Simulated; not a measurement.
# Band structure of MnO₂ by spin

MnO₂, trigonal, space group R3̄m (No. 166), a = 2.853 Å and c = 13.049 Å. An LDA+U calculation by the program (a plane-wave cutoff of 420 eV and 12 × 12 × 12 k-points). The cell of 3 atoms carries a moment of 3.00 μB. Zero is the Fermi level, the same for both spins.

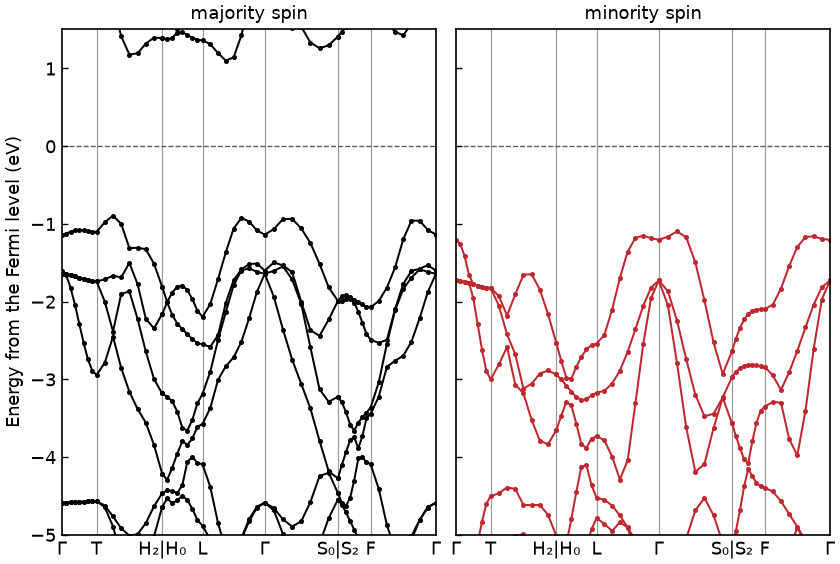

The majority spin has a gap of 1.99 eV at the Fermi level on these lines, from −0.89 to 1.10 eV. The minority spin has a gap of 2.65 eV at the Fermi level on these lines, from −1.10 to 1.55 eV. The bands are those of this one magnetic state; whether another order of the moments lies lower isn't tested here. Whether MnO₂ takes this structure at room conditions isn't tested here.

What the underlying runs cost (LDA+U, spin-polarised, MnO2, 3 atoms, k-mesh 12×12×12, cutoff 420 eV), all on 2 threads of AMD EPYC 9R45 (Zen 5), shared host:

| run | dense mesh | wall time |
| --- | --- | --- |
| cell relaxation | – | 21 s |
| SCF, dense-mesh levels and bands, from a saved state | 18×18×18 | 6.9 s |
